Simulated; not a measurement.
**InP: which structure is lowest**

Aim: relax 3 candidate structures of InP by the same steps and rank them by energy.

Method: DFT r2SCAN, scalar-relativistic, plane waves, PAW.

1 further run of the same task is left out (it didn't finish).

## Step 1: The starting structure

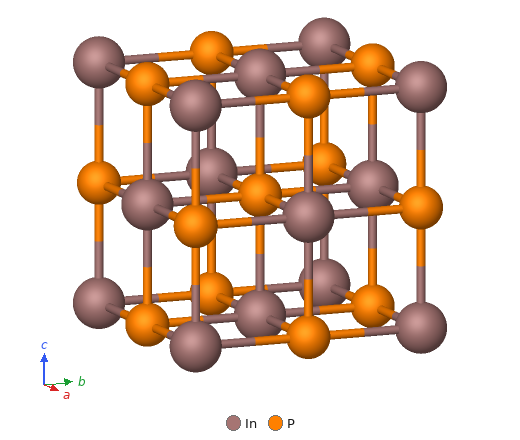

Start, viewed slightly off an axis; indium brown, phosphorus orange. Atoms on the faces are drawn again on the opposite ones. The cell drawn here is the conventional one.

As a file:

```
CELL_PARAMETERS angstrom
0.00000 2.76883 2.76883
2.76883 0.00000 2.76883
2.76883 2.76883 0.00000
ATOMIC_POSITIONS crystal
In 0.00000 0.00000 0.00000
P 0.50000 0.50000 0.50000
```

This is candidate A: structure listed in a database for this formula (Fm-3m, No. 225).

## Step 2: Probe: one point at the start (candidate A)

input.yaml

```yaml
crystal:
  lattice:
    - [0.0, 2.768834, 2.768834]
    - [2.768834, 0.0, 2.768834]
    - [2.768834, 2.768834, 0.0]
  atoms:
    - { symbol: In, position: [0.0, 0.0, 0.0] }
    - { symbol: P, position: [0.5, 0.5, 0.5] }
basis:
  ecutwfc: 500
kpoints:
  mp_grid: { grid: [6, 6, 6] }
hamiltonian:
  xc: r2scan
scf:
  occupations: { method: gaussian, width: 0.1 }
  lower_state_search: "off"
output:
  forces: true
  stress: true
  eigenvalues: true
```

Command:

```sh
dft run input.yaml --threads 1 --pin off --max-ram 3072MiB --backend cpu --events-out ev --progress --plain --runs-dir out
```

What it wrote, cut to the lines that bear on the results:

```text
Warning: RAYON_NUM_THREADS=1 ignored (pool sized by the plan → 1); use --threads N
[...]
Pseudopotentials: kind: paw
Pseudopotential: In, paw, valence charge 13, recommended cutoff 500 eV (meta_gga), In.paw
Pseudopotential: P, paw, valence charge 5, recommended cutoff 500 eV (meta_gga), P.paw
Functional definition: r2SCAN
[...]
Crystal: 2 atoms, lattice volume = 42.454 Å³
Basis set: ecut = 500 eV, 1067 PW (Γ), exchange–correlation on 120×120×120 points (64 copies of the dense FFT grid, shifted against one another)
Bands: 13, of which v1, the nominal top of the filled ones, is band 9 counted from 1 (8 counted from 0)
Symmetry: 48 space group operations
[...]
SCF converged after 6 iterations
Free energy (F): -6371.183399 eV
[...]
E sigma→0 (E₀):  -6371.178615 eV
Entropy (-TS):   -0.009569 eV (-4.784 meV/atom)
Fermi energy:    9.006241 eV
[...]
--- Forces (eV/Å), atoms counted from 1 ---
  atom   1  In    -0.00000000    -0.00000000    -0.00000000
  atom   2  P      0.00000000    -0.00000000     0.00000000
[...]
--- Stress (GPa, compression-positive) ---
       -1.438610       0.000000      -0.000000
       -0.000000      -1.438610      -0.000000
        0.000000       0.000000      -1.438610
  P = ⅓ Tr σ = -1.4386 GPa (-14.386 kbar)
--- Band table (eV; the first three rows and the last of 16) ---
  k-point 0: bands = ["-5.6761", "-5.6761", "-5.6519", "-5.6519", "-5.6519", "-3.4740", "8.7175", "8.7175", "8.7175", "10.0753", "16.5610", "16.5610", "16.5610"]
[...]
```

It took 2.2 s on 1 thread of Intel Xeon 6975P-C (Granite Rapids), shared host; peak memory 0.45 GiB.

From the probe: pressure -1.4 GPa, largest force 0.00 eV/Å, gap on this mesh none (metal). By this gap the next run takes a mesh of 18×18×18.

[end of part 1 of 3]
